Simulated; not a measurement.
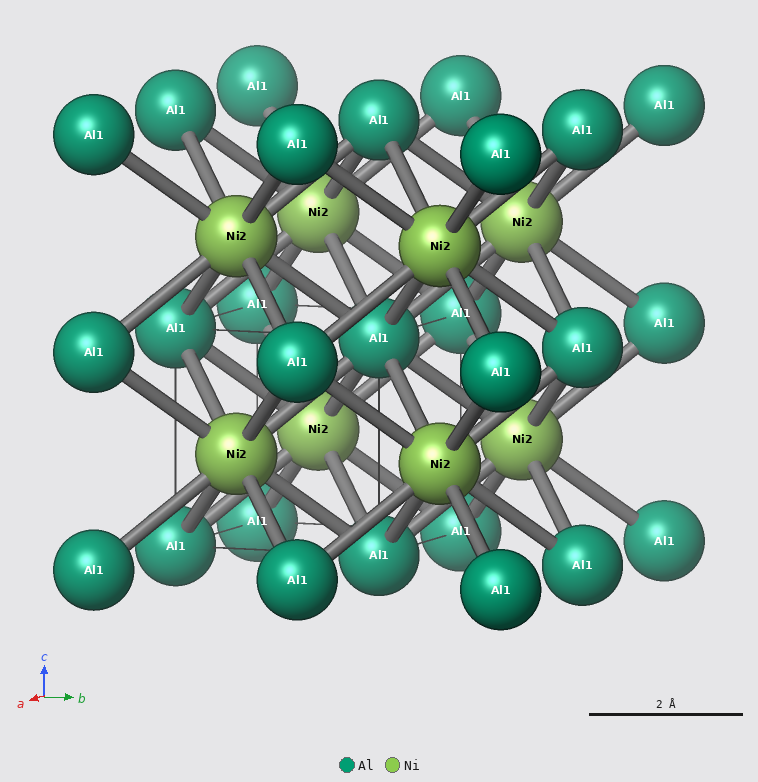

**Figure 1.** The structure as given in the input (ball-and-stick view of the cell of the calculation, repeated 2 × 2 × 2, seen slightly off an axis; atoms are numbered from 1 in the order of the input). Near neighbours in the crystal (not all of them lie inside the picture): Al has 8 Ni at 2.50 Å; Ni has 8 Al at 2.50 Å.

Single-point calculation of AlNi

- system: AlNi (Pm-3m, 2 atoms in the cell)
- method: DFT PBE, scalar-relativistic, plane waves, PAW, spin-polarised

The structure derives from an entry of the Crystallography Open Database. Figures and captions count atoms from 1; the log counts them from 0 in places.

## Input
```yaml
crystal:
  lattice:
    - [2.8810014521, 0.0, 0.0]
    - [0.0, 2.8810014521, 0.0]
    - [0.0, 0.0, 2.8810014521]
  atoms:
    - { symbol: Al, position: [0.0, 0.0, 0.0] }
    - { symbol: Ni, position: [0.5, 0.5, 0.5], spin: 0.8 }
basis:
  ecutwfc: 420
  ecutrho_ratio: 4
kpoints:
  mp_grid: { grid: [12, 12, 12] }
hamiltonian:
  xc: pbe
scf:
  occupations: { method: gaussian, width: 0.05 }
output:
  forces: true
  stress: true
  eigenvalues: true
  populations: true
magnetization:
  spin_polarized: true
```

Run on 4 threads of Intel Xeon @ 2.70GHz, 189 GiB of memory available, shared host.

Launched with:
```bash
dft run input.yaml --threads 4 --pin off --max-ram 9216MiB --backend cpu --events-out ev --progress --plain --runs-dir out
```

## The program's output
```
Engine: dft, x86_64-unknown-linux-gnu
Pseudopotentials: kind: paw
Pseudopotential: Al, paw, valence charge 3, recommended cutoff 420 eV (normal), Al.paw
Pseudopotential: Ni, paw, valence charge 18, recommended cutoff 420 eV (normal), Ni.paw
Functional definition: PBE
  parameter kappa = 0.804
  parameter beta = 0.06672455060314922
  exchange = pbe_x(kappa = kappa, mu = beta*pi^2/3)
  correlation = pbe_c(beta = beta)
Crystal: 2 atoms, lattice volume = 23.913 Å³
Basis set: ecut = 420 eV, 461 PW (Γ), exchange–correlation on 40×40×40 points (8 copies of the dense FFT grid, shifted against one another)
Bands: 15, of which v1, the nominal top of the filled ones, is band 11 counted from 1 (10 counted from 0)
Symmetry: 48 space group operations
Space group: Pm-3m (ITA 221), of the structure as read, at distance tolerance 2.9e-5 Å
Magnetic group: BNS 221.92 (UNI 1594), of the structure as read, at distance tolerance 2.9e-5 Å
k-points: 84 of 1728
Non-local potential: Al, projectors of the file, l = 0: 2, l = 1: 2, l = 2: 1
Non-local potential: Ni, projectors of the file, l = 0: 3, l = 1: 2, l = 2: 3, l = 3: 1
PAW form: soft (Blöchl's): semilocal exchange-correlation on the pseudo side does not see the compensation charge
PAW one-centre angular grid: Al, 110 points (default); XC on 64 Gauss nodes
PAW one-centre angular grid: Ni, 590 points (default); XC on 64 Gauss nodes
Initial density: superposition of atomic densities (chi_scale 0.1, normalization cell)
Starting moments: Σ|m| = 0.8 μB on 1 of 2 sites
Initial wavefunctions: pseudopotential atomic-orbital guess
Functional: x = pbe(κ = 0.804, μ = 0.2195149727645171), c = pbe(β = 0.06672455060314922)
iter 1 solved again at ethr=2.49e-3 eV; its pass at ethr=3.10e-3 eV (dr2=5.23e-1 eV) is discarded
SCF iter   1: F=—  HF=-6377.191594 eV  |F-HF|=—  |Δ(HF+E_count)|=         —  Δρ=8.24e-2 (↑8.24e-2 ↓3.84e-2)  dr2=5.23e-1  dr2_m=7.25e-1  M=0.163 μB ∫|m|=0.200 μB  β_m=0.30  ethr=2.49e-3  ⟨swp⟩=1.0  Hψ=15270  notcnv=0
Mixer restart at iter 1: flushing history
preconditioner: auto → none  [metal: Δε(μ)=0.017 eV  Ē_g=9.152 eV  σ=0.050 eV  W_gap=0.19  n_scr=6 (ndim 8)  ℏωp=27.4 eV  f_vac=0.000  D(μ)=1.38/eV (n_scr^D=18)  sad-step TF]
SCF iter   2: F=—  HF=-6377.188114 eV  |F-HF|=—  |Δ(HF+E_count)|=   3.48e-3  Δρ=6.98e-2 (↑3.32e-2 ↓6.98e-2)  dr2=4.35e-1  dr2_m=5.44e-1  M=0.081 μB ∫|m|=0.106 μB  β_m=0.49  ethr=2.49e-3  ⟨swp⟩=2.1  Hψ=4025  notcnv=0
SCF iter   3: F=—  HF=-6378.165186 eV  |F-HF|=—  |Δ(HF+E_count)|=   9.77e-1  Δρ=4.30e-2 (↑4.30e-2 ↓1.83e-2)  dr2=1.16e-1  dr2_m=1.96e-1  M=0.053 μB ∫|m|=0.071 μB  β_m=0.58  ethr=2.07e-3  ⟨swp⟩=3.1  Hψ=5763  notcnv=0  defer=61
SCF iter   4: F=—  HF=-6378.530071 eV  |F-HF|=—  |Δ(HF+E_count)|=   3.65e-1  Δρ=8.25e-3 (↑8.25e-3 ↓3.93e-3)  dr2=2.18e-2  dr2_m=1.48e-3  M=-0.003 μB ∫|m|=0.003 μB  β_m=0.68  ethr=5.51e-4  ⟨swp⟩=2.6  Hψ=4677  notcnv=0  defer=70
SCF iter   5: F=—  HF=-6378.524866 eV  |F-HF|=—  |Δ(HF+E_count)|=   5.20e-3  Δρ=7.43e-3 (↑3.21e-3 ↓7.43e-3)  dr2=1.83e-2  dr2_m=1.01e-3  M=0.003 μB ∫|m|=0.006 μB  β_m=0.72  ethr=1.04e-4  ⟨swp⟩=1.7  Hψ=3027  notcnv=0  defer=70
SCF iter   6: F=—  HF=-6378.526837 eV  |F-HF|=—  |Δ(HF+E_count)|=   1.97e-3  Δρ=2.05e-3 (↑7.24e-4 ↓2.05e-3)  dr2=3.35e-4  dr2_m=4.16e-4  M=0.002 μB ∫|m|=0.003 μB  β_m=0.85  ethr=8.69e-5  ⟨swp⟩=2.1  Hψ=3876  notcnv=0  defer=71
SCF iter   7: F=—  HF=-6378.527098 eV  |F-HF|=—  |Δ(HF+E_count)|=   2.61e-4  Δρ=7.85e-4 (↑7.09e-5 ↓7.85e-4)  dr2=1.01e-4  dr2_m=3.35e-5  M=0.001 μB ∫|m|=0.001 μB  β_m=0.93  ethr=1.60e-6  ⟨swp⟩=2.0  Hψ=3464  notcnv=0  defer=71
SCF iter   8: F=—  HF=-6378.527103 eV  |F-HF|=—  |Δ(HF+E_count)|=   4.50e-6  Δρ=9.07e-5 (↑9.07e-5 ↓1.06e-5)  dr2=1.17e-6  dr2_m=4.81e-7  M=0.000 μB ∫|m|=0.000 μB  β_m=0.95  ethr=4.80e-7  ⟨swp⟩=2.1  Hψ=3356  notcnv=0  defer=71
SCF iter   9: F=—  HF=-6378.527126 eV  |F-HF|=—  |Δ(HF+E_count)|=   2.37e-5  Δρ=3.27e-5 (↑3.27e-5 ↓2.46e-5)  dr2=5.96e-7  dr2_m=3.84e-9  M=0.000 μB ∫|m|=0.000 μB  β_m=0.98  ethr=5.59e-9  ⟨swp⟩=2.4  Hψ=3928  notcnv=0  defer=71
SCF iter  10: F=—  HF=-6378.527126 eV  |F-HF|=—  |Δ(HF+E_count)|=   5.56e-8  Δρ=3.60e-6 (↑3.51e-6 ↓3.60e-6)  dr2=9.82e-9  dr2_m=6.62e-12  M=-0.000 μB ∫|m|=0.000 μB  β_m=0.91  ethr=2.84e-9  ⟨swp⟩=2.0  Hψ=3262  notcnv=0  defer=71
SCF iter  11: F=-6378.527126 eV  HF=-6378.527126 eV  |F-HF|=2.73e-12  |Δ(HF+E_count)|=  6.55e-11  Δρ=9.67e-8 (↑9.67e-8 ↓5.68e-8)  dr2=5.82e-12  dr2_m=5.01e-13  M=-0.000 μB ∫|m|=0.000 μB  ethr=4.68e-11  ⟨swp⟩=3.9  Hψ=8787  notcnv=0
SCF 1 converged in 11 iterations: F = -6378.527126 eV  dr2 = 5.82e-12
  greatest PAW one-centre occupation: 1.001 electrons in one spin orbital (limit 2), on the Ni atom at site 1 (counted from 0), in its partial waves of l = 1
```

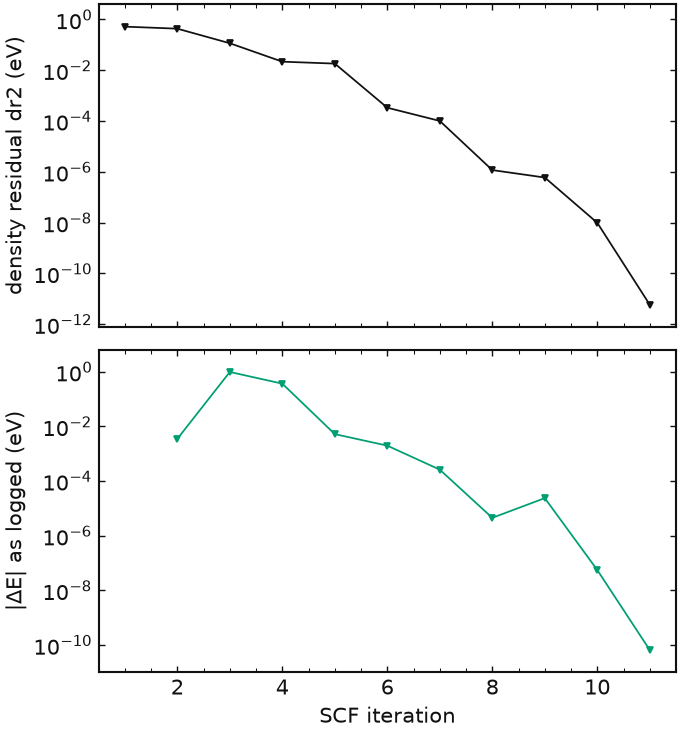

**Figure 2.** Convergence of the self-consistent field: density residual dr2 and size of the energy change against the SCF iteration. The residual falls at every step.

```
WARN: the starting moments were not kept: the SCF closed with an absolute magnetisation of 7.4e-7 μB, where they sum to 0.8 μB in size (1 site). That is at most 0.1 of that sum. Measured as dr2_m measures the in/out step, that magnetisation stands 1.8e-13 eV from none, at or under the dr2_threshold of 1.0e-7 eV: it is no larger than a step whose dr2_m would equal this threshold. The system may hold no moment; this SCF shows only that its start led to no more than that. To try another start: raise the starting moments (crystal.atoms[].spin, magnetization.per_species, magnetization.initial_magnetization, or on a non-collinear deck that types none of these the spinor_matrix: blocks that start its atoms; where the total moment is fixed, keep their sum and leave initial_magnetization as it is; typed ones take the place of any that the run laid by itself, positive ones on a crystal's lanthanoids without a Hubbard term where scf.initial_density.shell_occupations: [] is typed) or, if the notice of its spin-set hold's release reads "site moments contracting" or "site moments show no strong build", lengthen the hold (scf.mixing.spin_hold: { on: { confirm: 4 } }). Each may lead to a state that holds a moment. A second SCF, from the converged charge density, with the starting moments and any scf.initial_density.shell_occupations laid on it anew, would have followed, and was not run: the deck does not ask for one (magnetization.retry_lost_moments is false, the default). To let it run, set magnetization.retry_lost_moments: true and run the deck again, where that key's refused combinations let it; where memory then withholds it, that run's warning says so.
SCF converged after 11 iterations
Magnetization: -0.0000 μB (10.5000 up, 10.5000 down)
Absolute magnetization: 0.0000 μB (∫|ρ↑−ρ↓|, with the PAW one-centre terms)
Spin contamination: 0.0000 ħ² per cell (⟨S²⟩ above its minimum at these occupations)
Per-site moments (μB) at R_I (Å): [(8.14814146498212e-8, 1.0291959339166132), (4.6466326954543635e-9, 1.0291959339166132)]
Free energy (F): -6378.527126 eV
Harris-Foulkes:  -6378.527126 eV  (|F-HF|=2.73e-12)
Internal energy: -6378.526057 eV  (E = F + TS)
E sigma→0 (E₀):  -6378.526592 eV
Entropy (-TS):   -0.001069 eV (-0.534 meV/atom)
Fermi energy:    14.023735 eV
--- Per-component energies (eV) ---
  E_band       = -336.223136
  E_kinetic    = 311.050210
  E_local      = -4446.691233  (includes V_loc(G=0)·N_el)
  E_nonlocal   = 647.671419
  E_hartree    = 1913.664025
  E_xc         = -126.296255
  E_vxc        = -140.653160  (∫ρ·V_xc dr)
  E_paw        = -2100.311634  (= ΣΔE_a)
  E_vpaw       = -534.928768  (= ΣTr[D̂ρ^β])
  E_aug_tail   = 0.000487  (compensation charges beyond the density's cutoff)
  E_ewald      = -2577.613076
  E_smearing   = -0.001069  (= −TS)
  E_closure    = 0.000000  (closes the sum)
  Σ components = -6378.527126   (vs F -6378.527126, Δ=0.00e0)
--- Forces (eV/Å), atoms counted from 1 ---
  atom   1  Al    -0.00000000     0.00000000     0.00000000
  atom   2  Ni     0.00000000    -0.00000000    -0.00000000
  max |Σ_I F_I| component: 5.32e-29 eV/Å
--- Stress (GPa, compression-positive) ---
        2.085964       0.000000       0.000000
        0.000000       2.085964       0.000000
        0.000000       0.000000       2.085964
  P = ⅓ Tr σ = 2.0860 GPa (20.860 kbar)
--- Band table (eV; the first three rows and the last of 168) ---
  k-point 0 ↑: bands = ["-89.3237", "-49.7255", "-49.7255", "-49.7255", "2.8221", "10.7517", "10.7517", "12.4556", "12.4556", "12.4556", "19.4640", "19.4640", "19.4640", "22.0707", "22.0707"]
  k-point 1 ↑: bands = ["-89.3236", "-49.7270", "-49.7254", "-49.7254", "2.9500", "10.7407", "10.7820", "12.4000", "12.4000", "12.4616", "18.2302", "19.6327", "19.6327", "22.0772", "23.1680"]
  k-point 2 ↑: bands = ["-89.3233", "-49.7312", "-49.7251", "-49.7251", "3.3312", "10.6606", "10.8659", "12.2552", "12.2552", "12.4779", "16.3737", "20.1177", "20.1177", "22.0963", "24.5592"]
  k-point 83 ↓: bands = ["-89.3195", "-49.7442", "-49.7442", "-49.7442", "9.8800", "9.8800", "9.8800", "13.0175", "13.0175", "15.9471", "15.9471", "15.9471", "17.6690", "18.4427", "18.4427"]
--- Löwdin populations: 2 sites ---
  site symbol       q [e]    m [muB]
     0     Al      3.2972     0.0000
     1     Ni     17.5213    -0.0000
  spilling = 0.008644 (of n_electrons = 21.000000)
```

## File populations.tsv
```
# site	symbol	l	j	q_up	q_dn
# orbitals = lowdin
# n_electrons = 21.000000
# spilling = 0.008644
0	Al	0_3S	-	0.449243	0.449243
0	Al	1_3P	-	1.199364	1.199364
1	Ni	0_3S	-	0.990456	0.990456
1	Ni	0_4S	-	0.261926	0.261926
1	Ni	1_3P	-	2.996392	2.996392
1	Ni	2_3D	-	4.511858	4.511858
```

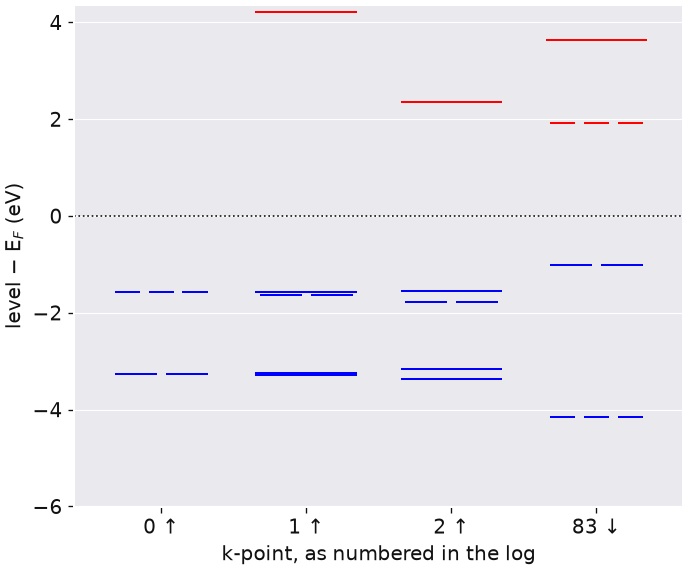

**Figure 3.** Kohn–Sham levels near the Fermi level (dotted) at the few k-points that the log prints; levels within 0.02 eV of each other stand side by side. The system is metallic on the full mesh.

## Summary

- outcome: converged
- space group (tolerance 0.01 Å): Pm-3m (221)
- electrons treated: 21
- free energy: −6378.5271 eV
- Fermi energy: 14.024 eV
- gap on the k-point mesh: none (metallic)
- net moment of the cell: 0.00 μB
- integrated absolute moment: 0.00 μB
- pressure: 2.09 GPa
- largest force (length of the vector): under 0.001 eV/Å
- wall time: 3.4 s (CPU time 9.6 s)
- peak memory: 0.37 GiB

## Remarks

Warnings of the run: some starting moments were not kept.
